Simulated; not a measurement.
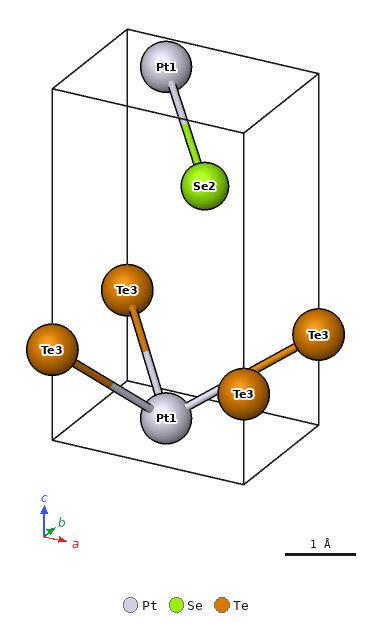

The structure as given in the input (ball-and-stick view of the cell of the calculation, seen slightly off an axis; atoms are numbered from 1 in the order of the input). An atom can appear more than once, as a periodic image. Near neighbours in the periodic cell (some may lie outside the picture): Pt has 3 Se at 2.61 Å and 3 Te at 2.67 Å; Se has 3 Pt at 2.61 Å; Te has 3 Pt at 2.67 Å.

## Two runs on PtTeSe

System: PtTeSe (P3m1, 3 atoms in the cell).
Method of run 1: DFT PBE0 form with exact-exchange fraction 0.05, scalar-relativistic, plane waves, PAW, no spin polarisation.

The structure derives from a Materials Project entry. Text and figures count atoms from 1; the logs count them from 0 in places.

The input, run 1:
```yaml
crystal:
  lattice:
    - [3.9597090419, 0.0, 0.0]
    - [-1.9798545209, 3.4292086219, 0.0]
    - [0.0, 0.0, 5.2029107707]
  atoms:
    - { symbol: Pt, position: [0.3333333333, 0.6666666667, 0.9914676623] }
    - { symbol: Se, position: [0.6666666667, 0.3333333333, 0.7507779962] }
    - { symbol: Te, position: [0.0, 0.0, 0.2577533415] }
basis:
  ecutwfc: 420
  ecutrho_ratio: 4
kpoints:
  mp_grid: { grid: [6, 6, 4] }
hamiltonian:
  xc: { exchange: pbe, correlation: pbe, exx: { coeff: 0.05 } }
scf:
  occupations: { method: gaussian, width: 0.05 }
  n_extra_bands: 11
output:
  forces: true
  stress: true
  eigenvalues: true
  populations: true
  dos: { projected: true, de: 0.02 }
  write_density: true
  write_potential: true
  elf: true
  volumetric_format: npy
```

Launched with:
```bash
dft run input.yaml --threads 4 --pin off --max-ram 8192MiB --backend cpu --events-out ev --progress --plain --runs-dir out
```

Hardware: 4 threads of Arm Neoverse V1, 24 GiB of memory available, shared host.

Output, shortened to warnings, some set-up lines, iterations and results (run 1):
```
Warning: output.stress: scf.convergence.dr2_threshold = 1e-7 eV (the SCF's general default) is looser than the 3e-10 eV advised for a printed stress (1e-10 eV for each atom of the cell: 3). What an SCF threshold leaves in a stress goes as its square root, and in the free energy as the threshold itself, and one threshold admits the most on a small cell: of the crystals measured, under no hybrid …
Warning: output.stress: scf.exx.energy_threshold = 1e-6 eV is looser than the 3e-8 eV advised for a stress under a hybrid functional (1e-8 eV for each atom of the cell: 3). Every SCF of the exchange loop can meet its threshold on dr2 while the loop round them stops early: no threshold on dr2 bounds what that leaves in the stress. Set scf.exx.energy_threshold to 3e-8 eV or tighter. The threshold …
Basis set: ecut = 420 eV, 1409 PW (Γ), exchange–correlation on 54×54×72 points (8 copies of the dense FFT grid, shifted against one another)
Symmetry: 6 space group operations
k-points: 24 of 144 (time reversal used)
Initial density: superposition of atomic densities (neutral atoms: chi_scale 0, normalization atom), corrected by the library's trained network
[...]
SCF iter   1: F=—  HF=-24973.182632 eV  |F-HF|=—  |Δ(HF+E_count)|=         —  Δρ=2.96e-3  dr2=6.38e-3  ethr=1.77e-3  ⟨swp⟩=12.7  Hψ=4085  notcnv=2
SCF iter   2: F=—  HF=-24973.184126 eV  |F-HF|=—  |Δ(HF+E_count)|=   1.49e-3  Δρ=2.73e-3  dr2=1.01e-2  ethr=1.28e-5  ⟨swp⟩=4.4  Hψ=2249  notcnv=0  defer=17
SCF iter   3: F=—  HF=-24973.182609 eV  |F-HF|=—  |Δ(HF+E_count)|=   1.52e-3  Δρ=9.22e-4  dr2=7.17e-4  ethr=1.28e-5  ⟨swp⟩=3.5  Hψ=1694  notcnv=0  defer=8
SCF iter   4: F=—  HF=-24973.182637 eV  |F-HF|=—  |Δ(HF+E_count)|=   2.82e-5  Δρ=3.52e-4  dr2=3.03e-5  ethr=6.09e-8  ⟨swp⟩=3.0  Hψ=3024  notcnv=0  defer=2
SCF iter   5: F=—  HF=-24973.182714 eV  |F-HF|=—  |Δ(HF+E_count)|=   7.68e-5  Δρ=1.14e-4  dr2=1.68e-5  ethr=6.05e-8  ⟨swp⟩=3.0  Hψ=1733  notcnv=0  defer=1
[... 13 lines ...]
SCF iter   1: F=—  HF=-24974.039273 eV  |F-HF|=—  |Δ(HF+E_count)|=         —  Δρ=6.99e-6  dr2=1.44e-8  ethr=3.04e-9  ⟨swp⟩=8.5  Hψ=2155  notcnv=0
SCF iter   2: F=—  HF=-24974.039273 eV  |F-HF|=—  |Δ(HF+E_count)|=   2.31e-9  Δρ=3.78e-6  dr2=8.45e-9  ethr=2.88e-11  ⟨swp⟩=3.5  Hψ=1877  notcnv=0  defer=7
SCF iter   3: F=—  HF=-24974.039273 eV  |F-HF|=—  |Δ(HF+E_count)|=  4.69e-10  Δρ=3.12e-6  dr2=7.57e-9  ethr=1.69e-11  ⟨swp⟩=3.4  Hψ=1664  notcnv=0  defer=9
SCF iter   4: F=-24974.039273 eV  HF=-24974.039273 eV  |F-HF|=3.27e-11  |Δ(HF+E_count)|=   1.08e-9  Δρ=5.27e-7  dr2=9.44e-11  ethr=1.51e-11  ⟨swp⟩=2.8  Hψ=1499  notcnv=0  …
SCF 3 converged in 4 iterations: F = -24974.039273 eV  dr2 = 9.44e-11
  Residual-converged pass: ⟨swp⟩=4.0  Hψ=2192  notcnv=0  max |occ|·‖R‖ = 2.6e-7 eV (tolerance 2.7e-7 eV)  dr2=1.02e-10  dr2_onsite=1.86e-11  max |Δocc| = 4.4e-16
hybrid outer 2: dexx = +5.876e-10 eV, tail = 2.32e-10 eV, Δε = 8.26e-5 eV (about 3.93e-6 eV left of the loop's levels), ΔF = 5.26e-4 eV/Å (tail 2.96e-4)
hybrid SCF converged: 2 outer / 11 inner (+9 warm-up), last move |dexx| = 5.88e-10 eV, tail = 2.32e-10 eV
Stability not checked: this state was not tested for a lower state beside it, because the functional holds exact exchange (a hybrid, or Hartree-Fock), whose exchange loop this test does not read (fock_operator; see scf.lower_state_search)
Free energy (F): -24974.039273 eV
Frozen-core exchange: fock
Harris-Foulkes:  -24974.039273 eV  (|F-HF|=3.27e-11)
Internal energy: -24974.038537 eV  (E = F + TS)
E sigma→0 (E₀):  -24974.038905 eV
Entropy (-TS):   -0.000736 eV (-0.245 meV/atom)
Fermi energy:    12.543734 eV
--- Per-component energies (eV) ---
  E_band       = -897.259398
  E_kinetic    = 935.208993
  E_local      = -5808.406848  (includes V_loc(G=0)·N_el)
  E_nonlocal   = -705.854594
  E_hartree    = 2833.563642
  E_xc         = -467.528075
  E_vxc        = -481.767315  (∫ρ·V_xc dr)
  E_exx        = -39.488883  (= α·E_x^exact, valence–valence)
  E_paw        = -16012.047853  (= ΣΔE_a)
  E_vpaw       = -424.588540  (= ΣTr[D̂ρ^β])
  E_aug_tail   = -0.000566  (compensation charges beyond the density's cutoff)
  E_ewald      = -5708.821183
  E_core_change = -0.663170  (= ΣΔE_core)
  E_smearing   = -0.000736  (= −TS)
  E_closure    = 0.000000  (closes the sum)
  Σ components = -24974.039273   (vs F -24974.039273, Δ=0.00e0)
--- Forces (eV/Å), atoms counted from 1 ---
  atom   1  Pt     0.00000000     0.00000000     0.04251247
  atom   2  Se     0.00000000     0.00000000     0.00321222
  atom   3  Te    -0.00000000    -0.00000000    -0.04573275
  max |Σ_I F_I| component: 8.06e-6 eV/Å
--- Stress (GPa, compression-positive) ---
       -1.164843       0.000000      -0.000000
        0.000000      -1.164843      -0.000000
       -0.000000      -0.000000      -0.373819
  P = ⅓ Tr σ = -0.9012 GPa (-9.012 kbar)
--- Löwdin populations: 3 sites ---
  site symbol       q [e]
     0     Pt     17.6460
     1     Se     16.2885
     2     Te     15.8391
  spilling = 0.004527 (of n_electrons = 50.000000)
```

Run 2 used a changed input.

The two runs side by side:

```csv
quantity,run 1,run 2
outcome,converged,converged
free energy per atom (eV),−8324.6798,−8326.7819
gap on the mesh (eV),0.00,0.00
pressure (GPa),−0.90,−6.09
largest force (eV/Å),0.046,0.772
SCF iterations,20,81
irreducible k-points,24,24
plane waves at Γ,1409,1409
wall time (shared host),39 s,86 s
```

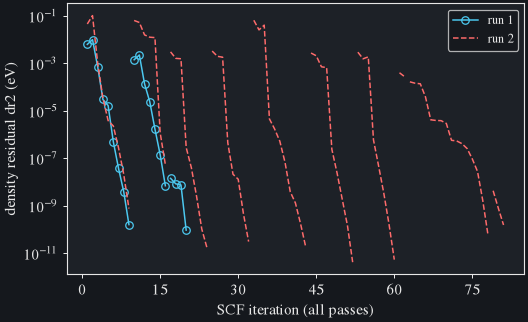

Convergence of the two runs: density residual dr2 against the SCF iteration. A break in a curve parts two SCF passes. Run 1 takes 20 iterations in all, and run 2 takes 81.

What was changed in the input?

The change (lines with − go, lines with + come):
```diff
-  xc: { exchange: pbe, correlation: pbe, exx: { coeff: 0.05 } }
+  xc: { exchange: pbe, correlation: pbe, exx: { coeff: 0.4 } }
```

The total energies belong to different methods, so their difference says nothing on which is more stable or more accurate. The pressure goes from −0.90 to −6.09 GPa. The largest force goes from 0.046 to 0.772 eV/Å. The SCF takes 81 iterations against 20. On the same kind of shared host run 2 took about 2.2 times as long.

Output, shortened to warnings, some set-up lines, iterations and results (run 2):
```
Warning: output.stress: scf.convergence.dr2_threshold = 1e-7 eV (the SCF's general default) is looser than the 3e-10 eV advised for a printed stress (1e-10 eV for each atom of the cell: 3). What an SCF threshold leaves in a stress goes as its square root, and in the free energy as the threshold itself, and one threshold admits the most on a small cell: of the crystals measured, under no hybrid …
Warning: output.stress: scf.exx.energy_threshold = 1e-6 eV is looser than the 3e-8 eV advised for a stress under a hybrid functional (1e-8 eV for each atom of the cell: 3). Every SCF of the exchange loop can meet its threshold on dr2 while the loop round them stops early: no threshold on dr2 bounds what that leaves in the stress. Set scf.exx.energy_threshold to 3e-8 eV or tighter. The threshold …
Basis set: ecut = 420 eV, 1409 PW (Γ), exchange–correlation on 54×54×72 points (8 copies of the dense FFT grid, shifted against one another)
Symmetry: 6 space group operations
k-points: 24 of 144 (time reversal used)
Initial density: superposition of atomic densities (neutral atoms: chi_scale 0, normalization atom), corrected by the library's trained network
[...]
SCF iter   1: F=—  HF=-24973.199760 eV  |F-HF|=—  |Δ(HF+E_count)|=         —  Δρ=7.15e-3  dr2=4.62e-2  ethr=1.77e-3  ⟨swp⟩=12.3  Hψ=4038  notcnv=2
SCF iter   2: F=—  HF=-24973.209792 eV  |F-HF|=—  |Δ(HF+E_count)|=   1.00e-2  Δρ=8.44e-3  dr2=1.04e-1  ethr=9.24e-5  ⟨swp⟩=4.5  Hψ=2339  notcnv=0  defer=14
SCF iter   3: F=—  HF=-24973.191656 eV  |F-HF|=—  |Δ(HF+E_count)|=   1.81e-2  Δρ=1.07e-3  dr2=1.01e-3  ethr=1.96e-6  ⟨swp⟩=2.4  Hψ=3595  notcnv=0  defer=3
SCF iter   4: F=—  HF=-24973.191622 eV  |F-HF|=—  |Δ(HF+E_count)|=   3.43e-5  Δρ=3.76e-4  dr2=3.46e-5  ethr=1.96e-6  ⟨swp⟩=2.8  Hψ=1501  notcnv=0  defer=2
SCF iter   5: F=—  HF=-24973.191696 eV  |F-HF|=—  |Δ(HF+E_count)|=   7.45e-5  Δρ=1.05e-4  dr2=3.90e-6  ethr=6.93e-8  ⟨swp⟩=3.9  Hψ=2078  notcnv=0  defer=1
[... 81 lines ...]
SCF 9 converged in 16 iterations: F = -24980.345680 eV  dr2 = 6.10e-11
SCF iter   1: F=—  HF=-24980.345680 eV  |F-HF|=—  |Δ(HF+E_count)|=         —  Δρ=2.53e-6  dr2=4.33e-9  ethr=3.63e-9  ⟨swp⟩=6.4  Hψ=1896  notcnv=0
SCF iter   2: F=—  HF=-24980.345680 eV  |F-HF|=—  |Δ(HF+E_count)|=   6.86e-9  Δρ=1.56e-6  dr2=7.87e-10  ethr=5.93e-12  ⟨swp⟩=4.4  Hψ=2436  notcnv=0  defer=3
SCF iter   3: F=-24980.345680 eV  HF=-24980.345680 eV  |F-HF|=5.09e-11  |Δ(HF+E_count)|=  2.04e-10  Δρ=6.99e-7  dr2=1.56e-10  ethr=1.43e-12 (applied; sched 1.37e-12)  …
SCF 10 converged in 3 iterations: F = -24980.345680 eV  dr2 = 1.56e-10
  Residual-converged pass: ⟨swp⟩=3.0  Hψ=1982  notcnv=0  max |occ|·‖R‖ = 2.6e-7 eV (tolerance 2.7e-7 eV)  dr2=1.56e-10  dr2_onsite=9.11e-12  max |Δocc| = 5.0e-82
hybrid outer 9: dexx = +6.298e-9 eV, tail = 1.73e-9 eV, Δε = 1.19e-4 eV (about 3.88e-5 eV left of the loop's levels), ΔF = 4.95e-4 eV/Å (tail 1.87e-4)
hybrid SCF converged: 9 outer / 72 inner (+9 warm-up), last move |dexx| = 6.30e-9 eV, tail = 1.73e-9 eV
Stability not checked: this state was not tested for a lower state beside it, because the functional holds exact exchange (a hybrid, or Hartree-Fock), whose exchange loop this test does not read (fock_operator; see scf.lower_state_search)
Free energy (F): -24980.345680 eV
Frozen-core exchange: fock
Harris-Foulkes:  -24980.345680 eV  (|F-HF|=5.09e-11)
Internal energy: -24980.345288 eV  (E = F + TS)
E sigma→0 (E₀):  -24980.345484 eV
Entropy (-TS):   -0.000392 eV (-0.131 meV/atom)
Fermi energy:    12.355178 eV
--- Per-component energies (eV) ---
  E_band       = -1102.074753
  E_kinetic    = 932.320640
  E_local      = -5800.809814  (includes V_loc(G=0)·N_el)
  E_nonlocal   = -706.462576
  E_hartree    = 2830.685460
  E_xc         = -309.989701
  E_vxc        = -319.916870  (∫ρ·V_xc dr)
  E_exx        = -316.620607  (= α·E_x^exact, valence–valence)
  E_paw        = -15895.366592  (= ΣΔE_a)
  E_vpaw       = -235.335362  (= ΣTr[D̂ρ^β])
  E_aug_tail   = -0.000573  (compensation charges beyond the density's cutoff)
  E_ewald      = -5708.821183
  E_core_change = -5.280342  (= ΣΔE_core)
  E_smearing   = -0.000392  (= −TS)
  E_closure    = 0.000000  (closes the sum)
  Σ components = -24980.345680   (vs F -24980.345680, Δ=-3.64e-12)
--- Forces (eV/Å), atoms counted from 1 ---
  atom   1  Pt     0.00000000     0.00000000     0.14166515
  atom   2  Se     0.00000000     0.00000000     0.63073963
  atom   3  Te    -0.00000000    -0.00000000    -0.77232751
  max |Σ_I F_I| component: 7.73e-5 eV/Å
--- Stress (GPa, compression-positive) ---
       -7.436550      -0.000000      -0.000000
       -0.000000      -7.436550      -0.000000
       -0.000000      -0.000000      -3.395216
  P = ⅓ Tr σ = -6.0894 GPa (-60.894 kbar)
--- Löwdin populations: 3 sites ---
  site symbol       q [e]
     0     Pt     17.5686
     1     Se     16.3447
     2     Te     15.8362
  spilling = 0.005010 (of n_electrons = 50.000000)
```

For both runs: Warnings: the exchange loop's threshold is looser than advised for the stress; the SCF threshold is looser than advised for the printed stress. Spin–orbit coupling is left out, which matters for Pt.
